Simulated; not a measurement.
**AlGaN2: single-point calculation**

- system: AlGaN2 (Cm, 4 atoms in the cell)
- method: DFT r2SCAN, scalar-relativistic, plane waves, PAW, no spin polarisation

The structure derives from a Materials Project entry. It belongs to a series of runs on one base structure; here: atom 3 (N) moved +0.450 A towards its neighbour atom 1 (Al) at 1.904 A. Figures and captions count atoms from 1; the log counts them from 0 in places.

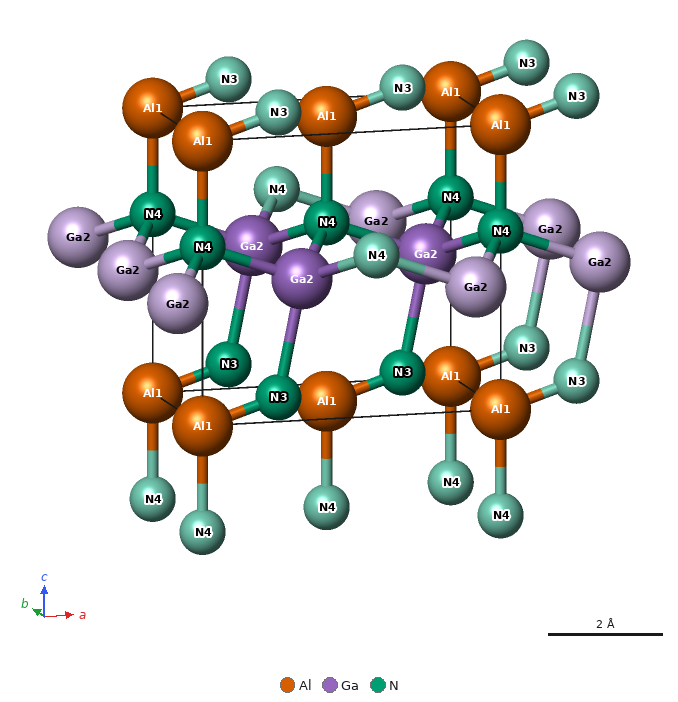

**Figure 1.** The structure as given in the input (ball-and-stick view of the cell 2 times as large as that of the calculation, set on its symmetry axes, seen slightly off an axis; neighbours outside the cell are drawn fainter; atoms are numbered from 1 in the order of the input). An atom can appear more than once, as a periodic image.

**Input**
```yaml
crystal:
  lattice:
    - [3.14336409, 0.0, 0.0]
    - [-1.571682045, 2.7222331553, 0.0]
    - [0.0, 0.0, 5.0930501115]
  atoms:
    - { symbol: Al, position: [0.0, 0.0, 0.9993125558] }
    - { symbol: Ga, position: [0.6666666667, 0.3333333333, 0.4973012055] }
    - { symbol: "N", position: [0.5090807076, 0.2545403538, 0.0855189164] }
    - { symbol: "N", position: [0.0, 0.0, 0.6275821489] }
basis:
  ecutwfc: 500
kpoints:
  mp_grid: { grid: [12, 12, 6] }
hamiltonian:
  xc: r2scan
scf:
  occupations: { method: gaussian, width: 0.05 }
output:
  forces: true
  stress: true
  eigenvalues: true
  write_density: true
  write_potential: true
  elf: true
  volumetric_format: npy
```

Machine: 1 thread of Intel Xeon @ 2.50GHz (Skylake/Cascade Lake), 189 GiB of memory available, shared host.

Command:
```bash
dft run input.yaml --threads 1 --pin off --max-ram 2560MiB --backend cpu --events-out ev --progress --plain --runs-dir out
```

**Log**
```
Engine: dft, x86_64-unknown-linux-gnu
Pseudopotentials: kind: paw
Pseudopotential: Al, paw, valence charge 3, recommended cutoff 500 eV (meta_gga), Al.paw
Pseudopotential: Ga, paw, valence charge 13, recommended cutoff 500 eV (meta_gga), Ga.paw
Pseudopotential: N, paw, valence charge 5, recommended cutoff 500 eV (meta_gga), N.paw
Functional definition: r2SCAN
  parameter k0 = 0.174
  parameter k1 = 0.065
  parameter a1 = 4.9479
  exchange = r2scan_x(k0 = k0, k1 = k1, a1 = a1)
  correlation = r2scan_c
Crystal: 4 atoms, lattice volume = 43.581 Å³
Basis set: ecut = 500 eV, 1099 PW (Γ), exchange–correlation on 96×96×160 points (64 copies of the dense FFT grid, shifted against one another)
Bands: 17, of which v1, the nominal top of the filled ones, is band 13 counted from 1 (12 counted from 0)
Symmetry: 2 space group operations
Space group: Cm (ITA 8), of the structure as read, at distance tolerance 3.5e-5 Å
k-points: 242 of 864 (time reversal used)
Non-local potential: Al, projectors of the file, l = 0: 2, l = 1: 2, l = 2: 1
Non-local potential: Ga, projectors of the file, l = 0: 2, l = 1: 2, l = 2: 3, l = 3: 1
Non-local potential: N, projectors of the file, l = 0: 2, l = 1: 2, l = 2: 1
PAW form: soft (Blöchl's): semilocal exchange-correlation on the pseudo side does not see the compensation charge
PAW frozen core: Al, regenerated for the run's functional (the file was generated under x = pbe(κ = 0.804, μ = 0.2195149727645171), c = pbe(β = 0.06672455060314922))
PAW frozen core: Ga, regenerated for the run's functional (the file was generated under x = pbe(κ = 0.804, μ = 0.2195149727645171), c = pbe(β = 0.06672455060314922))
PAW frozen core: N, regenerated for the run's functional (the file was generated under x = pbe(κ = 0.804, μ = 0.2195149727645171), c = pbe(β = 0.06672455060314922))
PAW one-centre angular grid: Al, 302 points (default); XC on 160 Gauss nodes
PAW one-centre angular grid: Ga, 590 points (default); XC on 160 Gauss nodes
PAW one-centre angular grid: N, 302 points (default); XC on 160 Gauss nodes
Initial density: superposition of atomic densities (neutral atoms: chi_scale 0, normalization atom), corrected by the library's trained network
Initial wavefunctions: pseudopotential atomic-orbital guess
Functional: x = r2scan, c = r2scan; τ floored in thin density (d = 2e-4 eV/Å³)
SCF iter   1: F=—  HF=-5101.535768 eV  |F-HF|=—  |Δ(HF+E_count)|=         —  Δρ=1.01e-2  dr2=2.87e-2  dr2_τ=3.42e-1  ethr=1.77e-3  ⟨swp⟩=5.7  Hψ=21523  notcnv=0
preconditioner: auto → none  [insulator: Δε(μ)=3.185 eV  Ē_g=16.457 eV  σ=0.050 eV  W_gap=1.00  n_scr=10 (ndim 8)  ℏωp=28.7 eV  f_vac=0.000  D(μ)=0.00/eV (n_scr^D=0)  ε∞_Penn≈4.0]
SCF iter   2: F=—  HF=-5101.624559 eV  |F-HF|=—  |Δ(HF+E_count)|=   8.88e-2  Δρ=4.64e-3  dr2=4.86e-3  dr2_τ=3.10e-4  ethr=1.10e-4  ⟨swp⟩=2.1  Hψ=10197  notcnv=0
SCF iter   3: F=—  HF=-5101.624722 eV  |F-HF|=—  |Δ(HF+E_count)|=   1.64e-4  Δρ=2.70e-3  dr2=1.29e-3  dr2_τ=1.01e-4  ethr=1.87e-5  ⟨swp⟩=2.0  Hψ=7656  notcnv=0
SCF iter   4: F=—  HF=-5101.624830 eV  |F-HF|=—  |Δ(HF+E_count)|=   1.08e-4  Δρ=9.91e-4  dr2=5.16e-4  dr2_τ=8.92e-5  ethr=4.97e-6  ⟨swp⟩=2.3  Hψ=7030  notcnv=0
SCF iter   5: F=—  HF=-5101.624719 eV  |F-HF|=—  |Δ(HF+E_count)|=   1.11e-4  Δρ=2.03e-4  dr2=1.70e-5  dr2_τ=2.50e-6  ethr=1.98e-6  ⟨swp⟩=2.0  Hψ=6479  notcnv=0
SCF iter   6: F=—  HF=-5101.624714 eV  |F-HF|=—  |Δ(HF+E_count)|=   4.62e-6  Δρ=5.85e-5  dr2=9.71e-7  dr2_τ=1.41e-7  ethr=6.52e-8  ⟨swp⟩=2.5  Hψ=6640  notcnv=0
SCF iter   7: F=—  HF=-5101.624715 eV  |F-HF|=—  |Δ(HF+E_count)|=   1.17e-7  Δρ=2.70e-5  dr2=2.70e-7  dr2_τ=1.37e-8  ethr=3.74e-9  ⟨swp⟩=2.0  Hψ=5642  notcnv=0
SCF iter   8: F=-5101.624715 eV  HF=-5101.624715 eV  |F-HF|=6.11e-10  |Δ(HF+E_count)|=   8.37e-9  Δρ=4.79e-6  dr2=3.64e-9  dr2_τ=2.72e-10  ethr=3.85e-10  ⟨swp⟩=8.8  Hψ=24384  notcnv=0
SCF 1 converged in 8 iterations: F = -5101.624715 eV  dr2 = 3.64e-9
  greatest PAW one-centre occupation: 0.995 electrons in one spin orbital (limit 2), on the Ga atom at site 1 (counted from 0), in its partial waves of l = 2
```

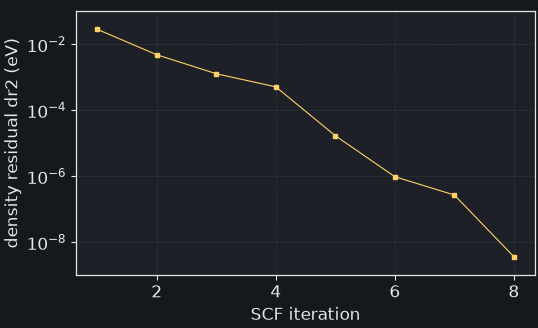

**Figure 2.** Convergence of the self-consistent field: density residual dr2 against the SCF iteration. The residual falls at every step.

```
SCF converged after 8 iterations
Free energy (F): -5101.624715 eV
Harris-Foulkes:  -5101.624715 eV  (|F-HF|=6.11e-10)
Internal energy: -5101.624715 eV  (E = F + TS)
E sigma→0 (E₀):  -5101.624715 eV
Fermi energy:    9.841247 eV
--- Per-component energies (eV) ---
  E_band       = -14.861474
  E_kinetic    = 412.075428
  E_local      = -2536.968821  (includes V_loc(G=0)·N_el)
  E_nonlocal   = 534.189527
  E_hartree    = 1151.361690
  E_xc         = -221.155032
  E_vxc        = -263.473822  (∫ρ·V_xc dr)
  E_paw        = -2741.429188  (= ΣΔE_a)
  E_vpaw       = -477.719944  (= ΣTr[D̂ρ^β])
  E_aug_tail   = -0.000006  (compensation charges beyond the density's cutoff)
  E_vtau       = 14.314317  (kinetic-family band-sum trace: ∫τ·v_τ [+ j·A + Jᵃ·Aᵃ] dr)
  E_ewald      = -1698.926006
  E_core_change = -0.772307  (= ΣΔE_core)
  E_smearing   = -0.000000  (= −TS)
  E_closure    = 0.000000  (closes the sum)
  Σ components = -5101.624715   (vs F -5101.624715, Δ=0.00e0)
--- Forces (eV/Å), atoms counted from 1 ---
  atom   1  Al   -15.57272645    -8.99091781    -5.38122391
  atom   2  Ga    -0.53277760    -0.30759929    -0.47733567
  atom   3  N     16.52961039     9.54337501     6.81728640
  atom   4  N     -0.42406060    -0.24483150    -0.95849343
  max |Σ_I F_I| component: 2.33e-4 eV/Å
--- Stress (GPa, compression-positive) ---
       53.352033      35.046196      22.076131
       35.046196      12.884172      12.745660
       22.076050      12.745613       4.472755
  P = ⅓ Tr σ = 23.5697 GPa (235.697 kbar)
--- Band table (eV; the first three rows and the last of 242) ---
  k-point 0: bands = ["-8.2537", "-6.7494", "-5.5341", "-5.5115", "-5.2627", "-5.2407", "-4.6846", "1.6655", "6.4285", "7.6134", "8.0291", "8.1237", "8.1721", "11.4701", "14.4335", "17.5006", "19.3004"]
  k-point 1: bands = ["-8.1746", "-6.7995", "-5.5339", "-5.5116", "-5.2630", "-5.2408", "-4.8309", "2.0494", "6.4260", "7.5295", "7.6314", "8.0194", "8.1329", "11.9764", "14.4394", "17.4030", "19.3964"]
  k-point 2: bands = ["-7.9771", "-6.9443", "-5.5333", "-5.5116", "-5.2634", "-5.2408", "-5.0965", "3.0105", "6.0095", "6.7549", "7.6711", "7.9964", "8.0477", "12.8725", "14.3778", "17.2155", "19.3223"]
  k-point 241: bands = ["-7.2046", "-6.0607", "-5.3722", "-5.3294", "-5.1917", "-5.0513", "-4.0094", "1.5158", "2.1966", "6.4316", "6.5163", "6.8617", "7.2715", "12.5189", "13.6427", "16.2484", "17.4978"]
```

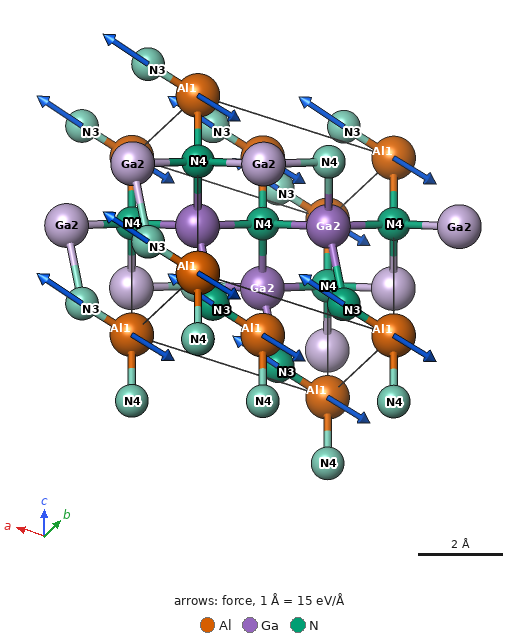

**Figure 3.** Forces on the atoms as blue arrows (ball-and-stick view of the cell 2 times as large as that of the calculation, set on its symmetry axes, seen at an oblique angle; neighbours outside the cell are drawn fainter; atoms are numbered from 1 in the order of the input); the smallest are left out. The largest act on N3 (20.27 eV/Å); Al1 (18.77 eV/Å). The geometry is not a stationary point of this energy.

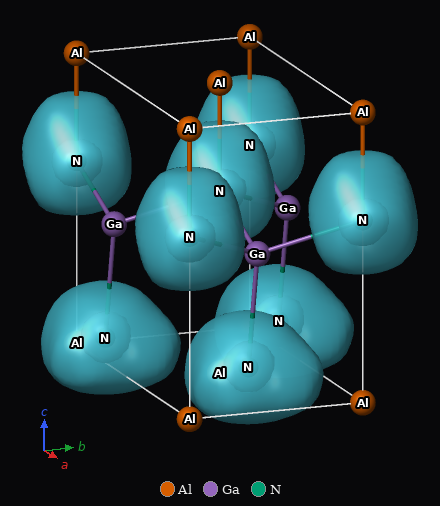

**Figure 4.** Isosurface of the electron localisation function at 0.65 (cyan), seen slightly off an axis. Core shells and regions of very low density are left out. Sticks mark near contacts. The outline is the cell set on symmetry axes. Profiles from the grid: Al–N (1.45 Å): the ELF is about 0.85 at the midpoint. Ga–N (1.93 Å): the ELF is about 0.50 at the midpoint. In a PAW calculation such maps are meaningful between the atoms, not at the nuclei.

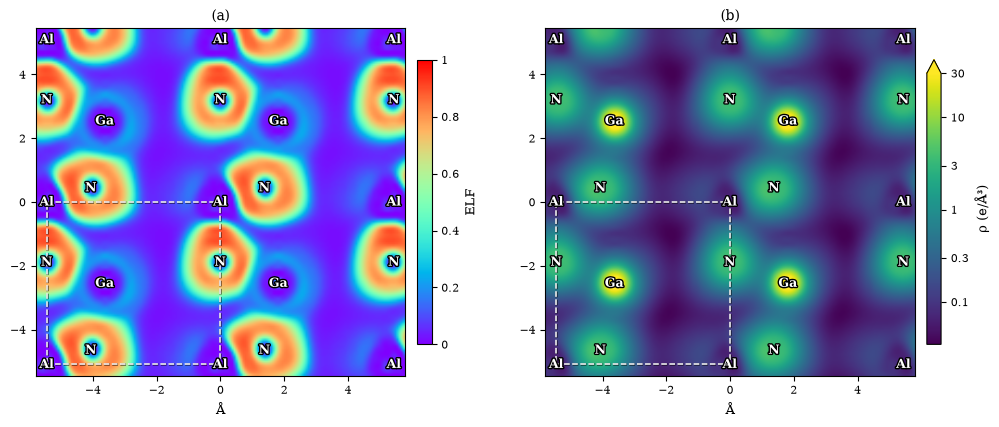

**Figure 5.** (a) electron localisation function; (b) valence electron density on the (010) plane of the conventional cell. Al–N (1.45 Å): ρ at the midpoint is about 1.4 e/Å³; the ELF is about 0.85 at the midpoint. Ga–N (1.93 Å): ρ at the midpoint is about 0.77 e/Å³; the ELF is about 0.50 at the midpoint. Ga–N (2.14 Å): ρ is about 0.52 e/Å³ halfway; the ELF is about 0.40 at the midpoint. Away from the nuclei the density in this plane falls to 0.03 e/Å³ at its lowest.

**Summary**

| quantity | value |
| --- | --- |
| outcome | converged |
| space group (tolerance 0.01 Å) | Cm (8) |
| electrons treated | 26 |
| free energy | −5101.6247 eV |
| Fermi energy | 9.841 eV |
| gap on the k-point mesh | 3.26 eV |
| pressure | 23.57 GPa |
| largest force (length of the vector) | 20.268 eV/Å |
| wall time | 85 s |
| peak memory | 0.63 GiB |
